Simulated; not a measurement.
Run report: YbSn$_{2}$Pd, single-point calculation

The run: single-point calculation of YbSn$_{2}$Pd (8 atoms in the cell). Method and program: DFT PBE, scalar-relativistic, plane waves, PAW, no spin polarisation.

The structure derives from an entry of the Crystallography Open Database. Figures and captions count atoms from 1; the log counts them from 0 in places.

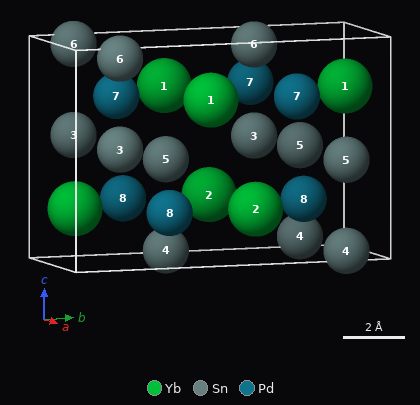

Figure 1. The structure (spheres-only view of the cell 2 times as large as that of the calculation, set on its symmetry axes, seen slightly off an axis; atoms are numbered from 1 in the order of the input). An atom can appear more than once, as a periodic image.

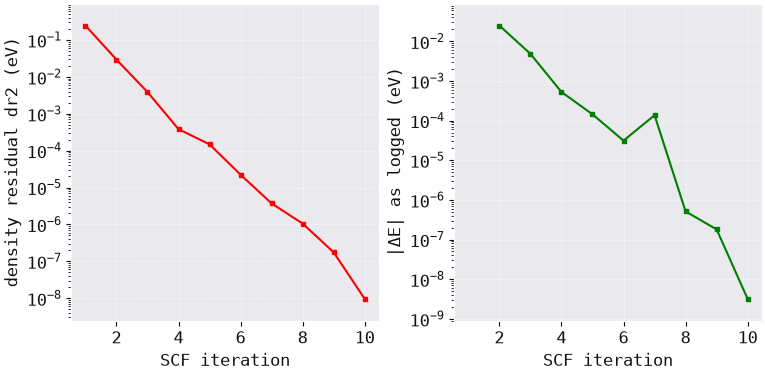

Figure 2. Convergence of the self-consistent field: density residual dr2 and size of the energy change against the SCF iteration. The residual falls at every step.

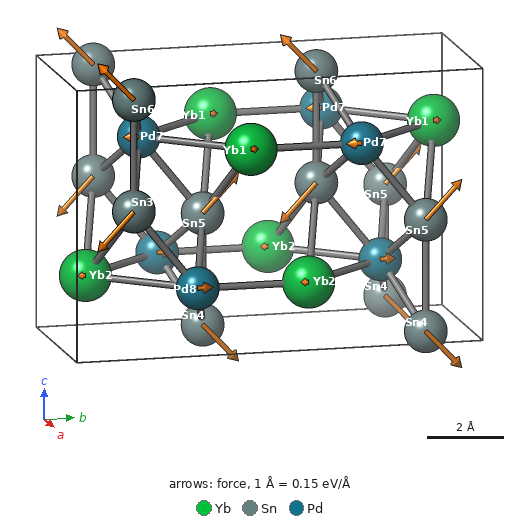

Figure 3. Forces on the atoms as orange arrows (ball-and-stick view of the cell 2 times as large as that of the calculation, set on its symmetry axes, seen slightly off an axis; atoms are numbered from 1 in the order of the input). The largest act on all 4 Sn atoms (0.22 eV/Å); Pd7, Pd8 (0.07 eV/Å). The geometry is not a stationary point of this energy.

The input and output of the run follow.

**Input file**
```yaml
crystal:
  lattice:
    - [2.21934905, -5.56141582, 0.0]
    - [2.21934905, 5.56141582, 0.0]
    - [0.0, 0.0, 7.40853227]
  atoms:
    - { symbol: Yb, position: [0.57101, 0.42899, 0.75] }
    - { symbol: Yb, position: [0.42899, 0.57101, 0.25] }
    - { symbol: Sn, position: [0.85976, 0.14024, 0.54483] }
    - { symbol: Sn, position: [0.14024, 0.85976, 0.04483] }
    - { symbol: Sn, position: [0.14024, 0.85976, 0.45517] }
    - { symbol: Sn, position: [0.85976, 0.14024, 0.95517] }
    - { symbol: Pd, position: [0.29772, 0.70228, 0.75] }
    - { symbol: Pd, position: [0.70228, 0.29772, 0.25] }
basis:
  ecutwfc: 420
kpoints:
  mp_grid: { grid: [4, 4, 4] }
hamiltonian:
  xc: pbe
scf:
  occupations: { method: gaussian, width: 0.1 }
output:
  forces: true
  stress: true
  eigenvalues: true
```

Launched with:
```bash
dft run input.yaml --threads 8 --pin off --max-ram 14336MiB --backend cpu --events-out ev --progress --plain --runs-dir out
```

**The program's output**
```
Engine: dft, aarch64-unknown-linux-gnu
Pseudopotentials: kind: paw
Pseudopotential: Yb, paw, valence charge 24, recommended cutoff 420 eV (normal), Yb.paw
Pseudopotential: Sn, paw, valence charge 14, recommended cutoff 420 eV (normal), Sn.paw
Pseudopotential: Pd, paw, valence charge 18, recommended cutoff 420 eV (normal), Pd.paw
Functional definition: PBE
  parameter kappa = 0.804
  parameter beta = 0.06672455060314922
  exchange = pbe_x(kappa = kappa, mu = beta*pi^2/3)
  correlation = pbe_c(beta = beta)
Crystal: 8 atoms, lattice volume = 182.883 Å³
Basis set: ecut = 420 eV, 3565 PW (Γ), exchange–correlation on 90×90×100 points (8 copies of the dense FFT grid, shifted against one another)
Bands: 84, of which v1, the nominal top of the filled ones, is band 70 counted from 1 (69 counted from 0)
Symmetry: 8 space group operations
Space group: Cmcm (ITA 63), of the structure as read, at distance tolerance 5.7e-5 Å
k-points: 21 of 64
Non-local potential: Yb, projectors of the file, l = 0: 3, l = 1: 2, l = 2: 2, l = 3: 3
Non-local potential: Sn, projectors of the file, l = 0: 2, l = 1: 2, l = 2: 2, l = 3: 2
Non-local potential: Pd, projectors of the file, l = 0: 2, l = 1: 2, l = 2: 2, l = 3: 1
PAW form: soft (Blöchl's): semilocal exchange-correlation on the pseudo side does not see the compensation charge
PAW one-centre angular grid: Yb, 590 points (default); XC on 64 Gauss nodes
PAW one-centre angular grid: Sn, 590 points (default); XC on 64 Gauss nodes
PAW one-centre angular grid: Pd, 590 points (default); XC on 64 Gauss nodes
Initial density: superposition of atomic densities (neutral atoms: chi_scale 0, normalization atom), corrected by the library's trained network
Initial wavefunctions: pseudopotential atomic-orbital guess
Functional: x = pbe(κ = 0.804, μ = 0.2195149727645171), c = pbe(β = 0.06672455060314922)
SCF iter   1: F=—  HF=-65637.777774 eV  |F-HF|=—  |Δ(HF+E_count)|=         —  Δρ=1.15e-2  dr2=2.47e-1  ethr=1.77e-3  ⟨swp⟩=6.7  Hψ=7471  notcnv=0  defer=13
preconditioner: auto → Kerker (q_TF=auto, 2.609 Å⁻¹)  [metal: Δε(μ)=0.005 eV  Ē_g=14.022 eV  σ=0.100 eV  W_gap=0.03  n_scr=54 (ndim 8)  ℏωp=30.1 eV  f_vac=0.000  D(μ)=3.43/eV (n_scr^D=22)]
SCF iter   2: F=—  HF=-65637.752759 eV  |F-HF|=—  |Δ(HF+E_count)|=   2.50e-2  Δρ=3.60e-3  dr2=2.94e-2  ethr=1.77e-4  ⟨swp⟩=2.0  Hψ=2886  notcnv=0  defer=20
SCF iter   3: F=—  HF=-65637.747920 eV  |F-HF|=—  |Δ(HF+E_count)|=   4.84e-3  Δρ=1.04e-3  dr2=3.88e-3  ethr=2.10e-5  ⟨swp⟩=1.5  Hψ=2220  notcnv=0  defer=20
SCF iter   4: F=—  HF=-65637.747392 eV  |F-HF|=—  |Δ(HF+E_count)|=   5.28e-4  Δρ=4.02e-4  dr2=3.81e-4  ethr=2.77e-6  ⟨swp⟩=2.0  Hψ=2962  notcnv=0  defer=20
SCF iter   5: F=—  HF=-65637.747536 eV  |F-HF|=—  |Δ(HF+E_count)|=   1.44e-4  Δρ=2.28e-4  dr2=1.48e-4  ethr=2.72e-7  ⟨swp⟩=2.1  Hψ=3077  notcnv=0  defer=20
SCF iter   6: F=—  HF=-65637.747505 eV  |F-HF|=—  |Δ(HF+E_count)|=   3.12e-5  Δρ=8.52e-5  dr2=2.22e-5  ethr=1.06e-7  ⟨swp⟩=2.0  Hψ=2964  notcnv=0  defer=20
SCF iter   7: F=—  HF=-65637.747368 eV  |F-HF|=—  |Δ(HF+E_count)|=   1.37e-4  Δρ=4.38e-5  dr2=3.69e-6  ethr=1.58e-8  ⟨swp⟩=2.0  Hψ=2862  notcnv=0  defer=20
SCF iter   8: F=—  HF=-65637.747368 eV  |F-HF|=—  |Δ(HF+E_count)|=   5.10e-7  Δρ=2.13e-5  dr2=1.05e-6  ethr=2.64e-9  ⟨swp⟩=2.0  Hψ=3065  notcnv=0  defer=20
SCF iter   9: F=—  HF=-65637.747368 eV  |F-HF|=—  |Δ(HF+E_count)|=   1.80e-7  Δρ=7.95e-6  dr2=1.74e-7  ethr=7.51e-10  ⟨swp⟩=2.0  Hψ=2963  notcnv=0  defer=20
SCF iter  10: F=-65637.747368 eV  HF=-65637.747368 eV  |F-HF|=4.93e-9  |Δ(HF+E_count)|=   3.16e-9  Δρ=2.43e-6  dr2=9.47e-9  ethr=7.14e-11  ⟨swp⟩=11.0  Hψ=10236  notcnv=0
SCF 1 converged in 10 iterations: F = -65637.747368 eV  dr2 = 9.47e-9
  greatest PAW one-centre occupation: 0.999 electrons in one spin orbital (limit 2), on the Pd atom at site 7 (counted from 0), in its partial waves of l = 0
SCF converged after 10 iterations
Free energy (F): -65637.747368 eV
Harris-Foulkes:  -65637.747368 eV  (|F-HF|=4.93e-9)
Internal energy: -65637.723490 eV  (E = F + TS)
E sigma→0 (E₀):  -65637.735429 eV
Entropy (-TS):   -0.023878 eV (-2.985 meV/atom)
Fermi energy:    14.289028 eV
--- Per-component energies (eV) ---
  E_band       = -466.485977
  E_kinetic    = 2493.985955
  E_local      = -19239.276501  (includes V_loc(G=0)·N_el)
  E_nonlocal   = 1401.731820
  E_hartree    = 8975.990216
  E_xc         = -2198.655202
  E_vxc        = -1220.970211  (∫ρ·V_xc dr)
  E_paw        = -38758.447331  (= ΣΔE_a)
  E_vpaw       = -1853.938776  (= ΣTr[D̂ρ^β])
  E_aug_tail   = 0.000407  (compensation charges beyond the density's cutoff)
  E_ewald      = -18313.052855
  E_smearing   = -0.023878  (= −TS)
  E_closure    = 0.000000  (closes the sum)
  Σ components = -65637.747368   (vs F -65637.747368, Δ=0.00e0)
--- Forces (eV/Å), atoms counted from 1 ---
  atom   1  Yb     0.00000000     0.03373187    -0.00000000
  atom   2  Yb    -0.00000000    -0.03373187     0.00000000
  atom   3  Sn    -0.00000000    -0.15054817    -0.15910805
  atom   4  Sn     0.00000000     0.15054817    -0.15910805
  atom   5  Sn     0.00000000     0.15054817     0.15910805
  atom   6  Sn    -0.00000000    -0.15054817     0.15910805
  atom   7  Pd    -0.00000000    -0.06711787    -0.00000000
  atom   8  Pd     0.00000000     0.06711787     0.00000000
  max |Σ_I F_I| component: 2.78e-17 eV/Å
--- Stress (GPa, compression-positive) ---
        1.664567       0.000000      -0.000000
        0.000000       1.788708       0.000000
       -0.000000       0.000000       1.528695
  P = ⅓ Tr σ = 1.6607 GPa (16.607 kbar)
--- Band table (eV; the first three rows and the last of 21) ---
  k-point 0: bands = ["-70.6258", "-70.6258", "-37.2167", "-37.2150", "-36.3990", "-36.3988", "-36.3896", "-36.3890", "-36.3062", "-36.3061", "-9.6891", "-9.6300", "-9.6224", "-9.6196", "-9.5568", "-9.5545", "-7.2670", "-7.2148", "-7.1977", "-7.1697", "-7.1683", "-7.1559", "-7.1497", "-7.1476", "-7.1413", "-7.1212", "-7.1185", "-7.1167", "-7.1003", "-7.0951", "-7.0871", "-7.0715", "-7.0712", "-7.0449", "-7.0260", "-6.9993", "3.8091", "6.0731", "6.5613", "8.8738", "9.4803", "9.5822", "10.0234", "10.0329", "10.3285", "10.7210", "10.7351", "10.9902", "11.0105", "11.5144", "11.6198", "12.4571", "12.5472", "12.6398", "13.4306", "13.8288", "13.8721", "13.9437", "13.9444", "13.9529", "13.9578", "13.9743", "13.9924", "14.0152", "14.0174", "14.0192", "14.0220", "14.0310", "14.0532", "14.6399", "14.7712", "15.3078", "15.3809", "16.0349", "16.1510", "16.2740", "16.6257", "17.7003", "17.8112", "18.1086", "18.7425", "19.4528", "19.4730", "19.7548"]
  k-point 1: bands = ["-70.6258", "-70.6258", "-37.2164", "-37.2152", "-36.3989", "-36.3989", "-36.3895", "-36.3890", "-36.3061", "-36.3061", "-9.6801", "-9.6317", "-9.6289", "-9.6235", "-9.5546", "-9.5537", "-7.2589", "-7.2147", "-7.2070", "-7.1760", "-7.1563", "-7.1545", "-7.1543", "-7.1466", "-7.1406", "-7.1384", "-7.1160", "-7.1077", "-7.0993", "-7.0901", "-7.0868", "-7.0778", "-7.0614", "-7.0464", "-7.0252", "-7.0061", "3.9907", "5.3176", "7.2470", "8.5104", "9.5917", "9.8748", "10.0468", "10.1016", "10.5873", "10.6004", "10.7563", "10.9664", "11.0604", "11.3562", "11.5104", "12.1753", "12.4657", "12.8455", "13.7752", "13.8007", "13.9179", "13.9287", "13.9290", "13.9388", "13.9575", "13.9632", "13.9989", "14.0169", "14.0187", "14.0196", "14.0293", "14.0450", "14.2744", "14.3628", "14.4887", "15.0371", "15.5994", "15.6301", "16.5156", "16.6492", "16.7670", "17.4068", "17.4255", "18.4431", "18.7513", "19.1861", "19.2773", "19.5289"]
  k-point 2: bands = ["-70.6258", "-70.6258", "-37.2158", "-37.2158", "-36.3989", "-36.3989", "-36.3893", "-36.3893", "-36.3061", "-36.3061", "-9.6572", "-9.6572", "-9.6261", "-9.6261", "-9.5529", "-9.5529", "-7.2384", "-7.2384", "-7.1920", "-7.1920", "-7.1575", "-7.1575", "-7.1458", "-7.1458", "-7.1409", "-7.1409", "-7.1150", "-7.1150", "-7.0869", "-7.0869", "-7.0851", "-7.0851", "-7.0518", "-7.0518", "-7.0188", "-7.0188", "4.5163", "4.5163", "7.9316", "7.9316", "9.7643", "9.7643", "10.3157", "10.3157", "10.6029", "10.6029", "10.8531", "10.8531", "11.1793", "11.1793", "11.7068", "11.7068", "12.9052", "12.9052", "13.3749", "13.3749", "13.9008", "13.9008", "13.9309", "13.9309", "13.9661", "13.9661", "13.9841", "13.9841", "14.0179", "14.0179", "14.0197", "14.0197", "14.0374", "14.0374", "15.5414", "15.5414", "15.9492", "15.9492", "15.9543", "15.9543", "17.1829", "17.1829", "17.8563", "17.8563", "18.2958", "18.2958", "19.5269", "19.5269"]
  k-point 20: bands = ["-70.6258", "-70.6258", "-37.2164", "-37.2164", "-36.3989", "-36.3989", "-36.3892", "-36.3892", "-36.3054", "-36.3054", "-9.6572", "-9.6572", "-9.6254", "-9.6254", "-9.5555", "-9.5555", "-7.2471", "-7.2471", "-7.2005", "-7.2005", "-7.1876", "-7.1876", "-7.1627", "-7.1627", "-7.1460", "-7.1460", "-7.1111", "-7.1111", "-7.0746", "-7.0746", "-7.0541", "-7.0541", "-7.0316", "-7.0316", "-7.0182", "-7.0182", "5.1798", "5.1798", "6.4398", "6.4398", "9.8611", "9.8611", "10.2457", "10.2457", "10.7251", "10.7251", "10.7582", "10.7582", "10.9969", "10.9969", "12.8752", "12.8752", "13.3939", "13.3939", "13.5481", "13.5481", "13.9093", "13.9093", "13.9406", "13.9406", "13.9679", "13.9679", "13.9761", "13.9761", "13.9974", "13.9974", "14.0775", "14.0775", "14.1427", "14.1427", "15.2921", "15.2921", "15.7146", "15.7146", "17.0003", "17.0003", "17.2151", "17.2151", "18.0041", "18.0041", "18.1496", "18.1496", "18.7499", "18.7499"]
```

**Summary**

| quantity | value |
| --- | --- |
| outcome | converged |
| space group (tolerance 0.01 Å) | Cmcm (63) |
| electrons treated | 140 |
| free energy | −65637.7474 eV |
| Fermi energy | 14.289 eV |
| gap on the k-point mesh | none (metallic) |
| pressure | 1.66 GPa |
| largest force (length of the vector) | 0.219 eV/Å |
| hardware | 8 threads of Arm Neoverse V1, 24 GiB of memory available, shared host |
| wall time | 3.6 s (CPU time 27 s) |
| peak memory | 1.1 GiB |
